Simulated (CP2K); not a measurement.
**C2H3F3 (1,1,1-trifluoroethane) at HF/3-21G**

Aim: the vertical singlet–triplet gap of C2H3F3 (1,1,1-trifluoroethane) at HF/3-21G, from 2 runs. 

The results are computed with CP2K 2026.2.

7 further runs of the same task are left out: 6 that didn't finish, 1 set aside as unsound or not needed.

**What was measured.**

NIST CCCBDB quotes, for the gas: dipole moment 2.32 D.

How close the calculation comes is told below.

### 1 The system as given

C2H3F3 has 8 atoms, charge 0, and is taken as a singlet. As SMILES, `CC(F)(F)F`. The coordinates come from a PBE0-D4/def2-TZVP relaxation.

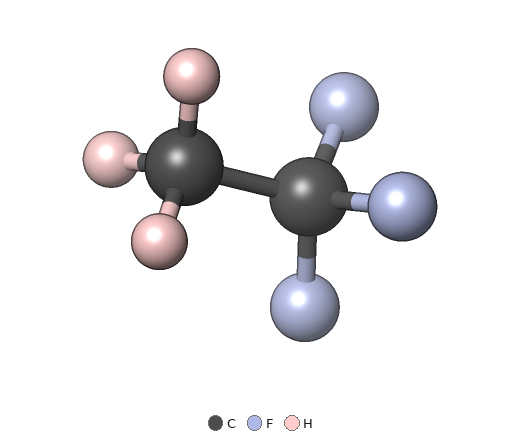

Viewed from a chosen angle; carbon dark grey, fluorine light blue, hydrogen pink.

### 2 The energy at HF/3-21G

File molecule.xyz:

```xyz
8

C     -0.615400    -0.141500     0.471500
C      0.557600     0.109900    -0.423700
F      1.692800    -0.382000     0.093900
F      0.395200    -0.458200    -1.627700
F      0.754200     1.420300    -0.629900
H     -0.441600     0.335800     1.434900
H     -0.738000    -1.214600     0.611200
H     -1.512600     0.273100     0.014000
```

File gas.inp:

```
&GLOBAL
   PROJECT_NAME gas
   RUN_TYPE ENERGY
   PRINT_LEVEL MEDIUM
&END

&FORCE_EVAL
   METHOD QS
   &DFT
      BASIS_SET_FILE_NAME ./3_21g.basis
      POTENTIAL_FILE_NAME POTENTIAL
      CHARGE 0
      MULTIPLICITY 1
      ! Quickstep
      &QS
         METHOD GAPW
         EPS_DEFAULT 1.0E-10
      &END
      &MGRID
         CUTOFF 280
         REL_CUTOFF 50
         NGRIDS 4
      &END
      ! cluster boundary conditions
      &POISSON
         PERIODIC NONE
         POISSON_SOLVER MULTIPOLE
      &END
      &SCF
         SCF_GUESS ATOMIC
         EPS_SCF 1.0E-07
         MAX_SCF 80
         ADDED_MOS 3
         &DIAGONALIZATION
            ALGORITHM STANDARD
         &END
         &MIXING
            METHOD DIRECT_P_MIXING
            ALPHA 0.4
         &END
      &END
      ! functional
      &XC
         &XC_FUNCTIONAL NONE
         &END
         ! exact exchange
         &HF
            FRACTION 1
            &SCREENING
               EPS_SCHWARZ 1.0E-10
               SCREEN_ON_INITIAL_P F
            &END
            &INTERACTION_POTENTIAL
               POTENTIAL_TYPE COULOMB
            &END
            &MEMORY
               MAX_MEMORY 1050
            &END
         &END
      &END
      &PRINT
         &MOMENTS
            PERIODIC F
            REFERENCE COM
            MAX_MOMENT 1
         &END
         &MO ON
            ENERGIES T
            OCCUPATION_NUMBERS T
            NDIGITS 6
            &EACH
               QS_SCF 0
            &END
            ADD_LAST NUMERIC
         &END
         &LOWDIN ON
         &END
         &HIRSHFELD OFF
         &END
         &MO_MOLDEN ON
            NDIGITS 8
         &END
      &END
   &END
   ! atoms, cell and kinds
   &SUBSYS
      &CELL
         ABC [angstrom] 10.2 9.6 10.1
         PERIODIC NONE
      &END
      &TOPOLOGY
         COORD_FILE_NAME molecule.xyz
         COORD_FILE_FORMAT XYZ
         &CENTER_COORDINATES
         &END
      &END
      &KIND C
         BASIS_SET 3-21G
         POTENTIAL ALL
         LEBEDEV_GRID 194
         RADIAL_GRID 100
      &END
      &KIND F
         BASIS_SET 3-21G
         POTENTIAL ALL
         LEBEDEV_GRID 194
         RADIAL_GRID 100
      &END
      &KIND H
         BASIS_SET 3-21G
         POTENTIAL ALL
         LEBEDEV_GRID 194
         RADIAL_GRID 100
      &END
   &END
&END
```

Run with:

```sh
$ OMP_NUM_THREADS=1 cp2k.psmp -i gas.inp -o gas.out
```

The program printed:

```text
CP2K| version string:                                       CP2K version 2026.2
[...]
 GLOBAL| Method name                                                        CP2K
[...]
 GLOBAL| Run type                                                         ENERGY
[...]
 DFT| Spin restricted Kohn-Sham (RKS) calculation                            RKS
 DFT| Multiplicity                                                             1
[...]
 DFT| Charge                                                                   0
[...]
 QS| Method:                                                                GAPW
[...]
 QS| Density cutoff [a.u.]:                                                140.0
[...]
 QS| Relative density cutoff [a.u.]:                                        25.0
[...]
                             - Atoms:                                          8
[...]
                             - Spherical basis functions:                     51
[...]
 Number of electrons:                                                         42
[...]
     1 P_Mix/Diag. 0.40E+00    1.4     0.93787766      -374.8008475542 -3.75E+02
[...]
    15 DIIS/Diag.  0.99E-07    0.6     0.00000004      -373.7908974287 -5.68E-13
  *** SCF run converged in    15 steps ***
[...]
  Overlap energy of the core charge distribution:               0.00000286724713
  Self energy of the core charge distribution:               -376.14708416910514
  Core Hamiltonian energy:                                    -25.66705217688197
  Hartree energy:                                              96.49370558659147
  Exchange-correlation energy:                                  0.00000000000000
  Hartree-Fock Exchange energy:                               -41.63182092423185
[...]
                     Mulliken Population Analysis
 #  Atom  Element  Kind  Atomic population                           Net charge
       1     C        1          6.716056                             -0.716056
       2     C        1          4.847784                              1.152216
       3     F        2          9.400010                             -0.400010
       4     F        2          9.399966                             -0.399966
       5     F        2          9.399854                             -0.399854
       6     H        3          0.745423                              0.254577
       7     H        3          0.745510                              0.254490
       8     H        3          0.745396                              0.254604
 # Total charge                             42.000000                  0.000000
[...]
  Dipole moment [Debye]
    X= -0.2107789E+01 Y= -0.4510793E+00 Z=  0.1608937E+01  Total=      2.6897812
 ENERGY| Total FORCE_EVAL ( QS ) energy [hartree]           -373.790897428727362
[...]
```

Wall time 12 s (1 thread of Intel Xeon at 2.70GHz, shared host); peak memory 0.58 GiB.

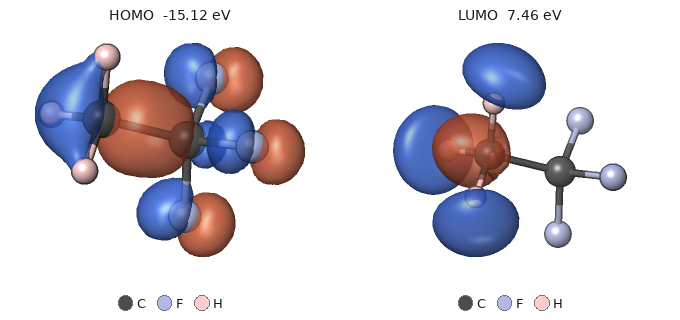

Frontier orbitals of this run, surfaces at ±0.2 Å^-3/2.

### 3 The triplet at the same level

File run.inp:

```
&GLOBAL
 PROJECT_NAME run
 RUN_TYPE ENERGY
 PRINT_LEVEL MEDIUM
&END GLOBAL
&FORCE_EVAL
 METHOD QS
 &DFT
  BASIS_SET_FILE_NAME ./3_21g.basis
  POTENTIAL_FILE_NAME POTENTIAL
  MULTIPLICITY 3
  SPIN_POLARIZED T
  &QS
   METHOD GAPW
   EPS_DEFAULT 1.0E-10
  &END QS
  &MGRID
   CUTOFF 280
   REL_CUTOFF 50
   NGRIDS 4
  &END MGRID
  &POISSON
   PERIODIC NONE
   POISSON_SOLVER MULTIPOLE
  &END POISSON
  &SCF
   SCF_GUESS ATOMIC
   EPS_SCF 1.0E-06
   MAX_SCF 40
   &OT
    MINIMIZER CG
    PRECONDITIONER FULL_SINGLE_INVERSE
    LINESEARCH 3PNT
   &END OT
   &OUTER_SCF
    EPS_SCF 1.0E-06
    MAX_SCF 10
   &END OUTER_SCF
  &END SCF
  # exchange and correlation
  &XC
   &XC_FUNCTIONAL NONE
   &END XC_FUNCTIONAL
   &HF
    FRACTION 1
    &SCREENING
     EPS_SCHWARZ 1.0E-10
    &END SCREENING
    &MEMORY
     MAX_MEMORY 1050
    &END MEMORY
   &END HF
  &END XC
  &PRINT
   &MOMENTS
    PERIODIC F
    REFERENCE COM
    MAX_MOMENT 1
   &END MOMENTS
   &MO_CUBES
    NLUMO 3
    NHOMO -1
    WRITE_CUBE F
   &END MO_CUBES
   &LOWDIN ON
   &END LOWDIN
   &HIRSHFELD OFF
   &END HIRSHFELD
   &MO_MOLDEN ON
    NDIGITS 8
    NLUMO 3
   &END MO_MOLDEN
  &END PRINT
 &END DFT
 # structure
 &SUBSYS
  # box in angstrom
  &CELL
   ABC 10.2 9.6 10.1
   PERIODIC NONE
  &END CELL
  &COORD
   SCALED T
   C    0.43083333   0.47454688   0.55622772
   C    0.54583333   0.50073437   0.46759406
   F    0.65712745   0.44949479   0.51884158
   F    0.52991176   0.44155729   0.34838614
   F    0.56510784   0.63723438   0.44717822
   H    0.44787255   0.52426562   0.65161386
   H    0.41881373   0.36276562   0.57005941
   H    0.34287255   0.51773438   0.51093069
  &END COORD
  &KIND C
   BASIS_SET 3-21G
   POTENTIAL ALL
   LEBEDEV_GRID 194
   RADIAL_GRID 100
  &END KIND
  &KIND F
   BASIS_SET 3-21G
   POTENTIAL ALL
   LEBEDEV_GRID 194
   RADIAL_GRID 100
  &END KIND
  &KIND H
   BASIS_SET 3-21G
   POTENTIAL ALL
   LEBEDEV_GRID 194
   RADIAL_GRID 100
  &END KIND
 &END SUBSYS
&END FORCE_EVAL
```

Run with:

```sh
$ OMP_NUM_THREADS=1 cp2k.psmp run.inp > run.out
```

The program printed:

```text
CP2K| version string:                                       CP2K version 2026.2
[...]
 GLOBAL| Method name                                                        CP2K
[...]
 GLOBAL| Run type                                                         ENERGY
[...]
 DFT| Spin unrestricted (spin-polarized) Kohn-Sham calculation               UKS
 DFT| Multiplicity                                                             3
[...]
 DFT| Charge                                                                   0
[...]
 QS| Method:                                                                GAPW
[...]
 QS| Density cutoff [a.u.]:                                                140.0
[...]
 QS| Relative density cutoff [a.u.]:                                        25.0
[...]
                             - Atoms:                                          8
[...]
                             - Spherical basis functions:                     51
[...]
 Number of electrons:                                                         22
[...]
     1 OT CG       0.64E-01    1.6     0.36228121      -357.4435560204 -3.57E+02
[...]
    16 OT CG       0.36E-01    0.9     0.00000079      -373.3415780381 -4.89E-11
  *** SCF run converged in    16 steps ***
[...]
  Overlap energy of the core charge distribution:               0.00000286724635
  Self energy of the core charge distribution:               -376.14708416910514
  Core Hamiltonian energy:                                    -25.44255893157395
  Hartree energy:                                              96.69367488743764
  Exchange-correlation energy:                                  0.00000000000000
  Hartree-Fock Exchange energy:                               -41.61419498037777
[...]
                     Mulliken Population Analysis
 #  Atom  Element  Kind  Atomic population (alpha,beta) Net charge  Spin moment
       1     C        1         3.670228     2.783430    -0.453658     0.886798
       2     C        1         2.384172     2.453845     1.161984    -0.069673
       3     F        2         4.690959     4.692749    -0.383708    -0.001790
       4     F        2         4.690953     4.692742    -0.383695    -0.001790
       5     F        2         4.714809     4.659074    -0.373883     0.055735
       6     H        3         0.317273     0.371093     0.311634    -0.053820
       7     H        3         1.214271    -0.024066    -0.190205     1.238337
       8     H        3         0.317336     0.371131     0.311533    -0.053796
 # Total charge and spin       22.000000    20.000000    -0.000000     2.000000
[...]
  Dipole moment [Debye]
    X= -0.1611130E+01 Y=  0.2196040E+01 Z=  0.1118649E+01  Total=      2.9444361
[...]
 HOMO - LUMO gap [eV] :   12.447105
 ENERGY| Total FORCE_EVAL ( QS ) energy [hartree]           -373.341578038109901
[...]
```

Wall time 9.8 min (1 thread of Intel Xeon at 2.70GHz, shared host); peak memory 0.6 GiB.

### 4 Summary of results

Level: HF/3-21G.

```
                                        quantity          value
                           singlet: total energy  -373.79090 Eh
                          singlet: dipole moment         2.69 D
                            singlet: HOMO energy      -15.12 eV
                            singlet: LUMO energy        7.46 eV
                          singlet: HOMO–LUMO gap       22.58 eV
                           triplet: total energy  -373.34158 Eh
                          triplet: dipole moment         2.94 D
     triplet: HOMO energy (highest over α and β)       -3.47 eV
      triplet: LUMO energy (lowest over α and β)       -3.41 eV
                                   triplet: ⟨S²⟩          2.009
vertical energy of the triplet above the singlet      12.227 eV
```

What this shows: At this shape the triplet lies 12.23 eV (1180 kJ/mol) above the singlet. At HF/3-21G: The measured dipole moment is 2.32 D (NIST CCCBDB); the computed value is 0.37 D (16 %) too high.
